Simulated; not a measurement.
**Single-point calculation, with input and output: Co**

Co (4 atoms in the cell), computed with DFT PBEsol, scalar-relativistic, plane waves, PAW, spin-polarised.

The structure derives from a Materials Project entry. It belongs to a series of runs on one base structure; here: the relaxed cell repeated 2 times. Figures and captions count atoms from 1; the log counts them from 0 in places.

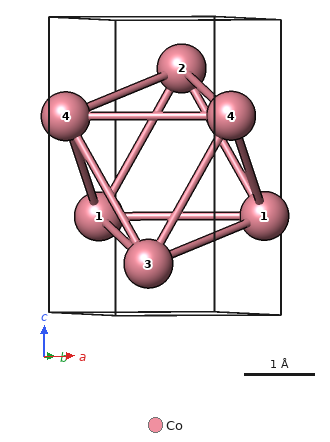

Figure 1. The structure as given in the input (ball-and-stick view of the cell of the calculation, seen at an oblique angle; atoms are numbered from 1 in the order of the input). An atom can appear more than once, as a periodic image.

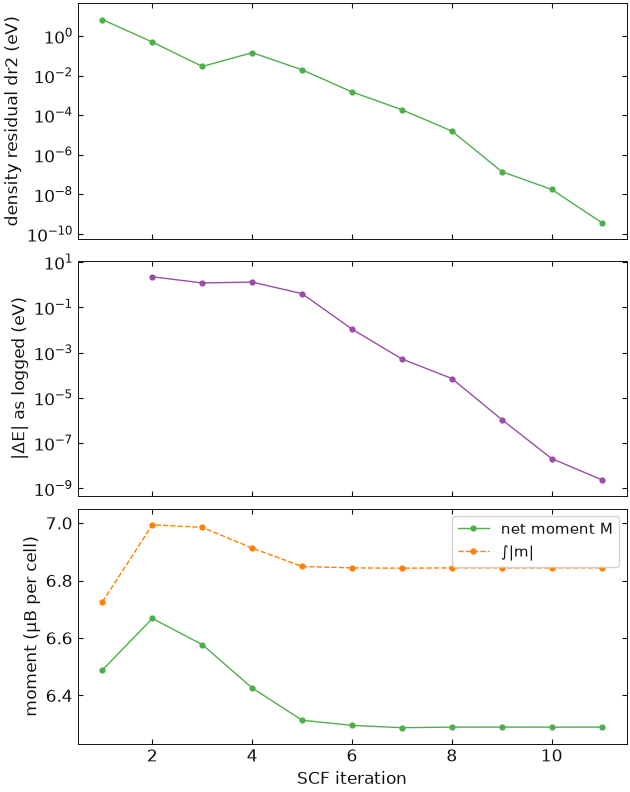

Figure 2. Convergence of the self-consistent field: density residual dr2, size of the energy change and magnetic moment against the SCF iteration. The residual comes down, with one marked jump up, by a factor of about 5, at step 4. The net moment goes from 6.5 to 6.3 μB per cell.

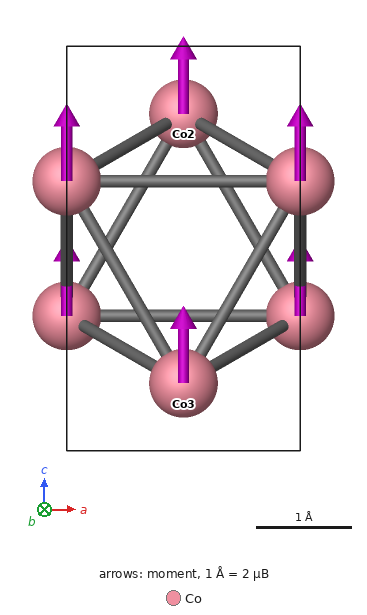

Figure 3. Magnetic moments of the sites as pink arrows (ball-and-stick view of the cell of the calculation, along the b axis; atoms are numbered from 1 in the order of the input); small moments hardly show. The run is collinear, so the axis drawn is arbitrary. Site moments: all 4 Co atoms (1.64 μB). They are counted near the atoms and needn't add up to the moment of the cell.

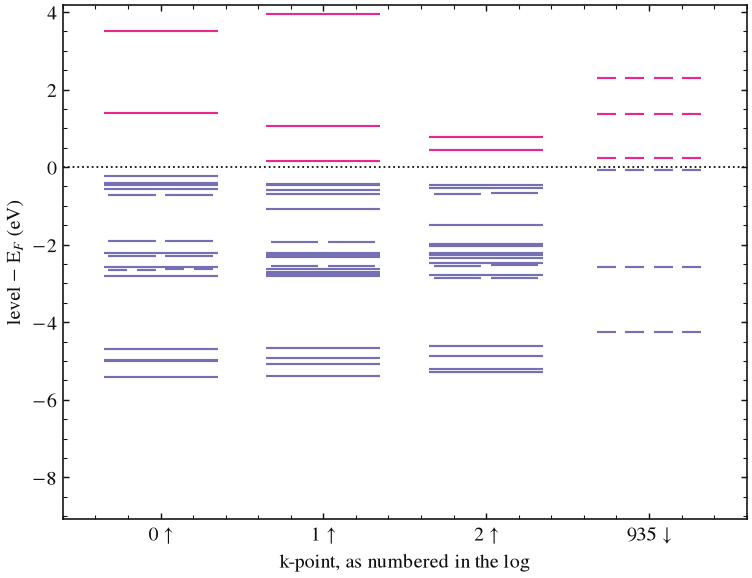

Figure 4. Kohn–Sham levels near the Fermi level (dotted) at the few k-points that the log prints; levels within 0.02 eV of each other stand side by side. The system is metallic on the full mesh.

The input and output of the run follow.

Input:
```yaml
crystal:
  lattice:
    - [-2.4564188984, 0.0, 0.0]
    - [0.0, 0.0, -3.9694711002]
    - [0.0, -4.2546423367, 0.0]
  atoms:
    - { symbol: Co, position: [0.0, 0.7499931341, 0.3333333333], spin: 1.8 }
    - { symbol: Co, position: [0.5, 0.7499931341, 0.8333333333], spin: 1.8 }
    - { symbol: Co, position: [0.5, 0.2500068659, 0.1666666667], spin: 1.8 }
    - { symbol: Co, position: [0.0, 0.2500068659, 0.6666666667], spin: 1.8 }
basis:
  ecutwfc: 420
kpoints:
  mp_grid: { grid: [24, 16, 14] }
hamiltonian:
  xc: pbesol
scf:
  occupations: { method: gaussian, width: 0.15 }
output:
  forces: true
  stress: true
  eigenvalues: true
  populations: true
magnetization:
  spin_polarized: true
```

Command:
```bash
dft run input.yaml --threads 2 --pin off --max-ram 5120MiB --backend cpu --events-out ev --progress --plain --runs-dir out
```

What the program printed:
```
Warning: the atoms were moved onto the symmetric positions of the space group found under crystal.symmetry.tolerance 1.0e-5 (fractional; no operation is sought that the atoms, as they stand in a round, miss by more than twice it, and no atom is moved by as much as it), and the run uses the moved positions. Before a round's move an operation carried an atom to 5.45e-5 Å from where it should land, the largest such distance. Atom 0 (counting from 0) moved farthest, by 2.73e-5 Å; the longest move in fractions of the cell, of whichever atom, is 0.68 of the tolerance, in 1 round. To run the atoms as typed, lower crystal.symmetry.tolerance until the operations that they miss are no longer found, or set crystal.symmetry.detect: false (a key that needs symmetry detection or time reversal refuses this as the deck is read). The positions used, in the order of the run's atom list: position: [0.0, 0.75, 0.3333333333]; position: [0.5, 0.75, 0.8333333333]; position: [0.5, 0.25, 0.1666666667]; position: [0.0, 0.25, 0.6666666667];
Engine: dft, x86_64-unknown-linux-gnu
Pseudopotentials: kind: paw
Pseudopotential: Co, paw, valence charge 17, recommended cutoff 420 eV (normal), Co.paw
Functional definition: PBEsol
  exchange = pbesol_x
  correlation = pbesol_c
Crystal: 4 atoms, lattice volume = 41.486 Å³
Basis set: ecut = 420 eV, 819 PW (Γ), exchange–correlation on 36×54×60 points (8 copies of the dense FFT grid, shifted against one another)
Bands: 46, of which v1, the nominal top of the filled ones, is band 34 counted from 1 (33 counted from 0)
Symmetry: 16 space group operations
Space group: P63/mmc (ITA 194), of the structure as read, at distance tolerance 3.5e-5 Å
Magnetic group: BNS 194.263 (UNI 1493), of the structure as read, at distance tolerance 3.5e-5 Å
k-points: 936 of 5376
Non-local potential: Co, projectors of the file, l = 0: 3, l = 1: 2, l = 2: 3, l = 3: 1
PAW form: soft (Blöchl's): semilocal exchange-correlation on the pseudo side does not see the compensation charge
PAW frozen core: Co, regenerated for the run's functional, and the local potential with it (the file was generated under x = pbe(κ = 0.804, μ = 0.2195149727645171), c = pbe(β = 0.06672455060314922))
PAW one-centre angular grid: Co, 590 points (default); XC on 64 Gauss nodes
Initial density: superposition of atomic densities (chi_scale 0.1, normalization cell)
Starting moments: Σ|m| = 7.2 μB on 4 of 4 sites
Initial wavefunctions: pseudopotential atomic-orbital guess
Functional: x = pbesol(κ = 0.804, μ = 0.12345679012345678), c = pbesol(β = 0.046)
SCF iter   1: F=—  HF=-20371.311419 eV  |F-HF|=—  |Δ(HF+E_count)|=         —  Δρ=1.05e-1 (↑6.59e-2 ↓1.05e-1)  dr2=6.79e0  dr2_m=1.76e-1  M=6.489 μB ∫|m|=6.726 μB  β_m=0.30  ethr=3.10e-3  ⟨swp⟩=5.3  Hψ=272901  notcnv=0  defer=1663
Mixer restart at iter 1: flushing history
preconditioner: auto → Kerker (q_TF=auto, 2.963 Å⁻¹)  [metal: Δε(μ)=0.000 eV  Ē_g=9.258 eV  σ=0.150 eV  W_gap=0.00  n_scr=16 (ndim 8)  ℏωp=34.6 eV  f_vac=0.000  D(μ)=3.85/eV (n_scr^D=46)]
spin=Collinear: Kerker preconditioning applied to the charge; magnetization (m = ρ↑ − ρ↓) channel mixes plain (no charge-response kernel on spin).
SCF iter   2: F=—  HF=-20369.041137 eV  |F-HF|=—  |Δ(HF+E_count)|=    2.27e0  Δρ=4.57e-2 (↑1.34e-2 ↓4.57e-2)  dr2=4.96e-1  dr2_m=2.78e-1  M=6.668 μB ∫|m|=6.994 μB  β_m=0.35  ethr=3.10e-3  ⟨swp⟩=2.1  Hψ=144473  notcnv=0  defer=8182
SCF iter   3: F=—  HF=-20370.248745 eV  |F-HF|=—  |Δ(HF+E_count)|=    1.21e0  Δρ=2.19e-2 (↑2.19e-2 ↓1.17e-2)  dr2=2.92e-2  dr2_m=9.23e-2  M=6.577 μB ∫|m|=6.985 μB  β_m=0.54  ethr=7.29e-4  ⟨swp⟩=1.7  Hψ=98302  notcnv=0  defer=8187
SCF iter   4: F=—  HF=-20371.572455 eV  |F-HF|=—  |Δ(HF+E_count)|=    1.32e0  Δρ=1.76e-2 (↑1.76e-2 ↓8.79e-3)  dr2=1.45e-1  dr2_m=9.66e-3  M=6.426 μB ∫|m|=6.913 μB  β_m=0.77  ethr=4.29e-5  ⟨swp⟩=2.0  Hψ=164971  notcnv=0  defer=8187
SCF iter   5: F=—  HF=-20371.978225 eV  |F-HF|=—  |Δ(HF+E_count)|=   4.06e-1  Δρ=5.51e-3 (↑5.51e-3 ↓2.78e-3)  dr2=1.97e-2  dr2_m=8.12e-4  M=6.314 μB ∫|m|=6.849 μB  β_m=0.89  ethr=4.29e-5  ⟨swp⟩=2.0  Hψ=165944  notcnv=0  defer=8192
SCF iter   6: F=—  HF=-20371.989266 eV  |F-HF|=—  |Δ(HF+E_count)|=   1.10e-2  Δρ=1.53e-3 (↑1.53e-3 ↓6.56e-4)  dr2=1.51e-3  dr2_m=9.59e-5  M=6.296 μB ∫|m|=6.844 μB  β_m=0.94  ethr=2.90e-5  ⟨swp⟩=2.3  Hψ=126555  notcnv=0  defer=7751
SCF iter   7: F=—  HF=-20371.989793 eV  |F-HF|=—  |Δ(HF+E_count)|=   5.27e-4  Δρ=4.82e-4 (↑4.12e-4 ↓4.82e-4)  dr2=1.89e-4  dr2_m=1.25e-6  M=6.288 μB ∫|m|=6.843 μB  β_m=0.97  ethr=2.22e-6  ⟨swp⟩=2.2  Hψ=128379  notcnv=0  defer=6867
SCF iter   8: F=—  HF=-20371.989865 eV  |F-HF|=—  |Δ(HF+E_count)|=   7.23e-5  Δρ=1.45e-4 (↑1.24e-4 ↓1.45e-4)  dr2=1.60e-5  dr2_m=1.03e-7  M=6.290 μB ∫|m|=6.844 μB  β_m=0.99  ethr=2.77e-7  ⟨swp⟩=2.0  Hψ=110937  notcnv=0  defer=7065
SCF iter   9: F=—  HF=-20371.989864 eV  |F-HF|=—  |Δ(HF+E_count)|=   1.11e-6  Δρ=1.59e-5 (↑1.59e-5 ↓7.72e-6)  dr2=1.43e-7  dr2_m=8.60e-9  M=6.290 μB ∫|m|=6.844 μB  β_m=0.99  ethr=2.35e-8  ⟨swp⟩=2.0  Hψ=115081  notcnv=0  defer=7114
SCF iter  10: F=—  HF=-20371.989864 eV  |F-HF|=—  |Δ(HF+E_count)|=   2.09e-8  Δρ=4.91e-6 (↑4.35e-6 ↓4.91e-6)  dr2=1.80e-8  dr2_m=6.87e-11  M=6.290 μB ∫|m|=6.844 μB  β_m=1.00  ethr=2.10e-10  ⟨swp⟩=2.0  Hψ=148947  notcnv=0  defer=7118
SCF iter  11: F=-20371.989864 eV  HF=-20371.989864 eV  |F-HF|=3.71e-10  |Δ(HF+E_count)|=   2.44e-9  Δρ=9.36e-7 (↑5.25e-7 ↓9.36e-7)  dr2=3.84e-10  dr2_m=2.56e-11  M=6.290 μB ∫|m|=6.844 μB  ethr=2.65e-11  ⟨swp⟩=6.8  Hψ=345020  notcnv=0
SCF 1 converged in 11 iterations: F = -20371.989864 eV  dr2 = 3.84e-10
  greatest PAW one-centre occupation: 1.001 electrons in one spin orbital (limit 2), on the Co atom at site 3 (counted from 0), in its partial waves of l = 1
SCF converged after 11 iterations
Magnetization: 6.2901 μB (37.1451 up, 30.8549 down)
Absolute magnetization: 6.8470 μB (∫|ρ↑−ρ↓|, with the PAW one-centre terms)
Spin contamination: 0.0914 ħ² per cell (⟨S²⟩ above its minimum at these occupations)
Per-site moments (μB) at R_I (Å): [(1.636889168072907, 1.0062384741216113), (1.636889168072907, 1.0062384741216113), (1.6368891680729076, 1.0062384741216113), (1.636889168072908, 1.0062384741216113)]
Free energy (F): -20371.989864 eV
Harris-Foulkes:  -20371.989864 eV  (|F-HF|=3.71e-10)
Internal energy: -20371.952302 eV  (E = F + TS)
E sigma→0 (E₀):  -20371.971083 eV
Entropy (-TS):   -0.037563 eV (-9.391 meV/atom)
Fermi energy:    19.535328 eV
--- Per-component energies (eV) ---
  E_band       = -915.515022
  E_kinetic    = 1820.336130
  E_local      = -11069.462278  (includes V_loc(G=0)·N_el)
  E_nonlocal   = 1822.016383
  E_hartree    = 4640.058657
  E_xc         = -632.910055
  E_vxc        = -820.597654  (∫ρ·V_xc dr)
  E_paw        = -5930.231572  (= ΣΔE_a)
  E_vpaw       = -1947.927454  (= ΣTr[D̂ρ^β])
  E_aug_tail   = 0.000235  (compensation charges beyond the density's cutoff)
  E_ewald      = -11022.513477
  E_core_change = 0.753677  (= ΣΔE_core)
  E_smearing   = -0.037563  (= −TS)
  E_closure    = 0.000000  (closes the sum)
  Σ components = -20371.989864   (vs F -20371.989864, Δ=0.00e0)
--- Forces (eV/Å), atoms counted from 1 ---
  atom   1  Co    -0.00000000    -0.00020756    -0.00000000
  atom   2  Co    -0.00000000    -0.00020756    -0.00000000
  atom   3  Co     0.00000000     0.00020756     0.00000000
  atom   4  Co     0.00000000     0.00020756     0.00000000
  max |Σ_I F_I| component: 6.94e-18 eV/Å
--- Stress (GPa, compression-positive) ---
        0.044783      -0.000000      -0.000000
       -0.000000       0.009426      -0.000000
       -0.000000      -0.000000       0.029108
  P = ⅓ Tr σ = 0.0278 GPa (0.278 kbar)
--- Band table (eV; the first three rows and the last of 1872) ---
  k-point 0 ↑: bands = ["-76.2221", "-76.1554", "-76.1514", "-76.1324", "-39.7853", "-39.7333", "-39.6717", "-39.6147", "-39.5360", "-39.4870", "-39.4502", "-39.4502", "-39.4438", "-39.3935", "-39.3935", "-39.3917", "10.1965", "14.1265", "14.5321", "14.5539", "14.8479", "16.7202", "16.8750", "16.8750", "16.8949", "16.8949", "16.9654", "17.2392", "17.2393", "17.3298", "17.6180", "17.6180", "18.8222", "18.8222", "18.9623", "19.0713", "19.1268", "19.2943", "20.9401", "23.0309", "26.2510", "29.4525", "30.1429", "32.5845", "33.9441", "34.5909"]
  k-point 1 ↑: bands = ["-76.2214", "-76.1566", "-76.1510", "-76.1323", "-39.7837", "-39.7297", "-39.6683", "-39.6185", "-39.5350", "-39.4842", "-39.4537", "-39.4514", "-39.4431", "-39.3971", "-39.3941", "-39.3924", "10.2431", "14.1558", "14.4615", "14.6063", "14.8685", "16.7295", "16.7867", "16.8205", "16.9178", "16.9745", "16.9764", "17.2273", "17.2596", "17.3151", "17.5948", "17.6030", "18.4669", "18.8288", "18.9350", "19.0700", "19.0960", "19.7027", "20.5936", "23.4899", "26.2575", "29.1280", "29.9654", "32.9458", "34.2496", "34.6645"]
  k-point 2 ↑: bands = ["-76.2192", "-76.1597", "-76.1500", "-76.1323", "-39.7790", "-39.7190", "-39.6584", "-39.6287", "-39.5320", "-39.4767", "-39.4640", "-39.4547", "-39.4411", "-39.4079", "-39.3958", "-39.3943", "10.3821", "14.2413", "14.3287", "14.6724", "14.9303", "16.6767", "16.6769", "16.7570", "16.9859", "17.0016", "17.0649", "17.1968", "17.2690", "17.3198", "17.5021", "17.5600", "18.0306", "18.8473", "18.8543", "19.0072", "19.0659", "19.9718", "20.3218", "24.4316", "26.2775", "28.4042", "29.5853", "33.7802", "34.8824", "35.0194"]
  k-point 935 ↓: bands = ["-74.1518", "-74.1518", "-74.1518", "-74.1518", "-37.8359", "-37.8359", "-37.8359", "-37.8359", "-37.5473", "-37.5473", "-37.5473", "-37.5473", "-37.5458", "-37.5458", "-37.5458", "-37.5458", "15.2778", "15.2778", "15.2778", "15.2778", "16.9679", "16.9679", "16.9679", "16.9679", "19.4540", "19.4540", "19.4540", "19.4540", "19.7591", "19.7591", "19.7591", "19.7591", "20.9128", "20.9128", "20.9128", "20.9128", "21.8311", "21.8311", "21.8311", "21.8311", "28.0878", "28.0878", "28.0878", "28.0878", "38.5241", "38.5241"]
--- Löwdin populations: 4 sites ---
  site symbol       q [e]    m [muB]
     0     Co     16.7816     1.6304
     1     Co     16.7816     1.6304
     2     Co     16.7816     1.6304
     3     Co     16.7816     1.6304
  spilling = 0.012845 (of n_electrons = 68.000000)
```

File populations.tsv:
```
# site	symbol	l	j	q_up	q_dn
# orbitals = lowdin
# n_electrons = 68.000000
# spilling = 0.012845
0	Co	0_3S	-	0.993028	0.993347
0	Co	0_4S	-	0.457379	0.493096
0	Co	1_3P	-	2.998667	2.998585
0	Co	2_3D	-	4.756923	3.090613
1	Co	0_3S	-	0.993028	0.993347
1	Co	0_4S	-	0.457379	0.493096
1	Co	1_3P	-	2.998667	2.998585
1	Co	2_3D	-	4.756923	3.090613
2	Co	0_3S	-	0.993028	0.993347
2	Co	0_4S	-	0.457379	0.493096
2	Co	1_3P	-	2.998667	2.998585
2	Co	2_3D	-	4.756923	3.090613
3	Co	0_3S	-	0.993028	0.993347
3	Co	0_4S	-	0.457379	0.493096
3	Co	1_3P	-	2.998667	2.998585
3	Co	2_3D	-	4.756923	3.090613
```

Summary:

```tsv
quantity	value
outcome	converged
space group (tolerance 0.01 Å)	P6₃/mmc (194)
electrons treated	68
free energy	−20371.9899 eV
Fermi energy	19.535 eV
gap on the k-point mesh	none (metallic)
net moment of the cell	6.29 μB
integrated absolute moment	6.85 μB
pressure	0.03 GPa
largest force (length of the vector)	under 0.001 eV/Å
hardware	2 threads of Intel Xeon (Granite Rapids), 192 GiB of memory available, shared host
wall time	89 s (CPU time 2.8 min)
peak memory	2.5 GiB
```

Remarks:

The program warns: the structure was made exactly symmetric.
